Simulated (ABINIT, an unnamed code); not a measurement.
# A GW chain in ABINIT: LiBH4 (F-43m), part 3 of 3

Aim: the G0W0 gap of LiBH4 (F-43m) on PBEsol, step by step.

ABINIT 10.8.3.22 (patched build); PBEsol and many-body steps on it, plane waves. Known limits of the many-body steps: not at the basis limit; coarse k mesh.

So far. Step 4 (Empty states on the mesh, 4×4×4 mesh, 157 bands): On this mesh the gap is 5.992 eV. Step 5 (Screening, 4×4×4 mesh, 143 bands, screening to 217.7 eV): Local fields lower ε∞ by 11 %. On a Γ-centred mesh this coarse the value itself is usually too large, while a short band sum pulls it down.

### Step 6. Self-energy, 4×4×4 mesh, 143 bands, screening to 217.7 eV

The self-energy is evaluated for the states that the input lists, and the levels follow from it, in one-shot runs by the linearised quasiparticle equation.

This step: G0W0 on PBEsol, plane waves, norm-conserving pseudopotentials.

Input file run.abi:

```
acell 3*1.0 Angstrom
rprim 
  0.000000000000 2.855319000000 2.855319000000
  2.855319000000 0.000000000000 2.855319000000
  2.855319000000 2.855319000000 -0.000000000000
ntypat 3
znucl 3 5 1
natom 6
typat 1 2 3 3 3 3
xred 
  0.000000000000 0.000000000000 0.000000000000
  0.500000000000 0.500000000000 0.500000000000
  0.376786667500 0.376786667500 0.376786667500
  0.869639997500 0.376786667500 0.376786667500
  0.376786667500 0.376786667500 0.869639997500
  0.376786667500 0.869639997500 0.376786667500
pp_dirpath "pseudos"
pseudos "Li.upf, B.upf, H.upf"
ecut 34
ngkpt 4 4 4
nshiftk 1
shiftk 0 0 0
kptopt 1
chksymbreak 0
istwfk *1
occopt 1
irdwfk 1
optdriver 4
nband 143
gwcalctyp 0
ecutsigx 34
symsigma 1
nkptgw 2
kptgw 
  0.0000000000 0.0000000000 0.0000000000
  0.5000000000 0.0000000000 0.0000000000
bdgw 
  3 9
  4 8
ecuteps 8
irdscr 1
ppmodel 1
indata_prefix "in"
outdata_prefix "out"
tmpdata_prefix "tmp"
```

On the command line:

```sh
> abinit run.abi > log
```

Numbers of over 12 decimals in the logs are rounded to 6 here.

The log of the run:

```text
.Version 10.8.3.22 of ABINIT. v10.8.2 released Aug 2026.

 Symmetries : space group F-4 3 m (#216); Bravais cF (face-center cubic)
[... echo of the input left out ...]
== DATASET  1 ==================================================================
-   mpi_nproc: 1, omp_nthreads: -1 (-1 if OMP is not activated)

--- !DatasetInfo
iteration_state: {dtset: 1, }
dimensions: {natom: 6, nkpt: 8, mband: 143, nsppol: 1, nspinor: 1, nspden: 1, mpw: 2996, }
cutoff_energies: {ecut:  34.0, pawecutdg:  -1.0, }
electrons: {nelect:   1.00000000E+01, charge:   0.00000000E+00, occopt:   1.00000000E+00, tsmear:   1.00000000E-02, }

 SIGMA: Calculation of the GW corrections

 Based on a program developped by R.W. Godby, V. Olevano, G. Onida, and L. Reining.
 Incorporated in ABINIT by V. Olevano, G.-M. Rignanese, and M. Torrent.
.Using double precision arithmetic ; gwpc =  8

[... cell and pseudopotentials left out ...]
--------------------------------------------------------------------------------

 ==== K-mesh for the wavefunctions ====
 Number of points in the irreducible wedge :     8
[... list of points left out ...]
 Together with 24 symmetry operations and time-reversal symmetry
 yields    64 points in the full Brillouin Zone.

 ==== Q-mesh for screening function ====
 Number of points in the irreducible wedge :     8
[... list of points left out ...]
 Together with 24 symmetry operations and time-reversal symmetry
 yields    64 points in the full Brillouin Zone.

 vcoul_init : cutoff-mode = AUXILIARY_FUNCTION
 q-points for optical limit:   1
     1)      0.000010    0.000020    0.000030
 setmesh: FFT mesh size selected  =    45x   45x   45
          total number of points  =        91125

 Number of electrons calculated from density =   10.0000; Expected =   10.0000
 average of density, n =  0.031828
 r_s =    1.9575
 omega_plasma =   17.2092 [eV]

 === KS Band Gaps ===
  >>>> For spin  1
   Minimum direct gap =   6.2975 [eV], located at k-point      :   0.5000  0.0000  0.0000
   Fundamental gap    =   5.9924 [eV], Top of valence bands at :   0.0000  0.0000  0.0000
                                       Bottom of conduction at :   0.5000  0.0000  0.0000
 SIGMA fundamental parameters:
 PLASMON POLE MODEL  1
 number of plane-waves for SigmaX                 2975
 number of plane-waves for SigmaC and W            331
 number of plane-waves for wavefunctions          2975
 number of bands                                   143
 number of independent spin polarizations            1
 number of spinorial components                      1
 number of k-points in IBZ                           8
 number of q-points in IBZ                           8
 number of symmetry operations                      24
 number of k-points in BZ                           64
 number of q-points in BZ                           64
 number of frequencies for dSigma/dE                 9
 frequency step for dSigma/dE [eV]                0.25
 number of omega for Sigma on real axis              0
 max omega for Sigma on real axis  [eV]           0.00
 zcut for avoiding poles [eV]                     0.10

 EPSILON^-1 parameters (SCR file):
 dimension of the eps^-1 matrix on file            331
 dimension of the eps^-1 matrix used               331
 number of plane-waves for wavefunctions          2975
 number of bands                                   143
 number of q-points in IBZ                           8
 number of frequencies                               2
 number of real frequencies                          1
 number of imag frequencies                          1

 matrix elements of self-energy operator (all in [eV])

 Perturbative Calculation

--- !SelfEnergy_ee
iteration_state: {dtset: 1, }
kpoint     : [   0.000,    0.000,    0.000, ]
spin       : 1
KS_gap     :    7.219
QP_gap     :    9.883
Delta_QP_KS:    2.665
data: !SigmaeeData |
     Band     E0 <VxcDFT>   SigX SigC(E0)      Z dSigC/dE  Sig(E)    E-E0       E
        3  -1.929 -12.774 -16.783   1.896   0.795  -0.257 -14.454  -1.680  -3.609
        4  -1.929 -12.774 -16.783   1.896   0.795  -0.257 -14.454  -1.680  -3.609
        5  -1.929 -12.774 -16.783   1.896   0.795  -0.257 -14.454  -1.680  -3.609
        6   5.290  -9.998  -5.046  -3.751   0.820  -0.219  -9.014   0.984   6.274
        7   6.874  -8.805  -3.908  -3.569   0.833  -0.200  -7.699   1.106   7.979
        8   6.874  -8.805  -3.908  -3.569   0.833  -0.200  -7.699   1.106   7.979
        9   6.874  -8.805  -3.908  -3.569   0.833  -0.200  -7.699   1.106   7.979

--- !SelfEnergy_ee
iteration_state: {dtset: 1, }
kpoint     : [   0.500,    0.000,    0.000, ]
spin       : 1
KS_gap     :    6.297
QP_gap     :    8.876
Delta_QP_KS:    2.579
data: !SigmaeeData |
     Band     E0 <VxcDFT>   SigX SigC(E0)      Z dSigC/dE  Sig(E)    E-E0       E
        4  -2.234 -12.580 -16.671   1.947   0.794  -0.259 -14.283  -1.702  -3.936
        5  -2.234 -12.580 -16.671   1.947   0.794  -0.259 -14.283  -1.702  -3.936
        6   4.063  -8.521  -4.170  -3.303   0.837  -0.195  -7.644   0.877   4.940
        7   6.420  -7.795  -3.007  -3.523   0.840  -0.190  -6.732   1.063   7.483
        8   6.420  -7.795  -3.007  -3.523   0.840  -0.190  -6.732   1.063   7.483

== END DATASET(S) ==============================================================
================================================================================

 -outvars: echo values of variables after computation  --------
           etotal      0.0000000000E+00
            nband         143
             nkpt           8
          spgroup         216
 [... the other variables as echoed above ...]

 Calculation completed.
```

Numbers from this step:

```yaml
g0w0_gap_on_the_points_computed: 8.549 eV
starting_gap_on_the_mesh: 5.992 eV
k_of_the_valence_top: 0, 0, 0
k_of_the_conduction_bottom: 0.5, 0, 0
z_at_the_valence_top: 0.795
z_at_the_conduction_bottom: 0.837
least_direct_g0w0_gap_on_the_computed_points: 8.876 eV
```

The gap on the mesh goes from 5.99 eV to 8.55 eV, a correction of +2.56 eV.

Limits: finite bands, cutoff and mesh; coarse k mesh. v1 is the top filled band, c1 the lowest empty one. The levels before and after the correction (eV, zero at the valence-band top of each column):

```
           conduction bottom  valence top
Kohn-Sham               5.99         0.00
     G0W0               8.55         0.00
```

```
                     level  energy (eV)
Kohn-Sham          Γ v3-v1        0.000
Kohn-Sham             Γ c1        7.219
Kohn-Sham          Γ c2-c4        8.803
Kohn-Sham  (0.5 0 0) v2-v1       -0.305
Kohn-Sham     (0.5 0 0) c1        5.992
Kohn-Sham  (0.5 0 0) c2-c3        8.349
     G0W0          Γ v3-v1        0.000
     G0W0             Γ c1        9.883
     G0W0          Γ c2-c4       11.588
     G0W0  (0.5 0 0) v2-v1       -0.327
     G0W0     (0.5 0 0) c1        8.549
     G0W0  (0.5 0 0) c2-c3       11.092
```

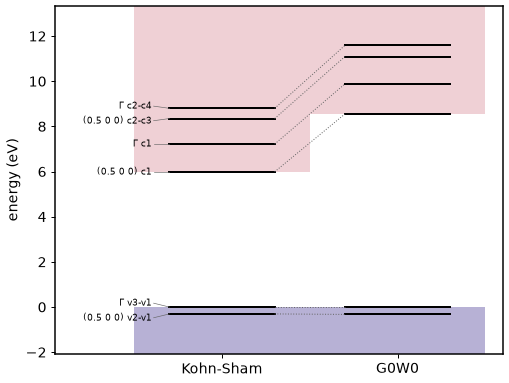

Levels before and after the correction. Shaded: valence and conduction bands.

### Step 8. Summary of results

```
PBEsol gap           : 5.99 eV, indirect
G0W0 gap on the mesh : 8.55 eV
GW settings          : 4×4×4 mesh, 143 bands, screening to 217.7 eV, Godby-Needs plasmon pole
known limits         : not at the basis limit; coarse k mesh
```

G0W0 moves the gap on the mesh from 5.99 eV to 8.55 eV (+2.56 eV), with Z of 0.80 and 0.84 at the edges. Local fields lower the RPA ε∞ on this mesh from 3.27 to 2.90; a Γ-centred mesh this coarse tends to raise both, most where the direct gap is narrow, while a short band sum lowers them. Only 2 of the mesh's irreducible points were corrected, so a valley elsewhere could overtake. Bands and cutoff are finite, so the gap is not at the basis limit. The miss can reach some tenths of an eV and take either sign; the mesh is an error of its own. In the G0W0 run levels were corrected at 2 k points alone, so a gap called «on the mesh» is the least over those, and an edge elsewhere would be missed. The 4×4×4 mesh is coarse for this cell, which bears on the long-range parts of exchange and screening.

[Paths, hosts, dates, memory and timing lines, banners, echoed tables and standing remarks are left out of the program output.]

[Logs are printed without paths, hosts, clocks, repeated set-up lines and the standing remarks that a program may print on its own settings, such as how far it seeks lower states.]

[Runs of the session that timed out or met a known fault of the program may be left out.]

[Hosts, paths, dates, database ids (printed as entryN), source tags and the programs' standing remarks are cut or masked in the printed files.]

[G0W0 gaps are taken among the corrected bands and points alone; a level outside them can change the order at an edge.]

[Where the unnamed code stands beside ABINIT at settings called matched, ABINIT's density can come from a denser mesh and the files from another edition; pairs whose starting gaps differed by over 0.03 eV were left out, so agreement reads better than it is.]
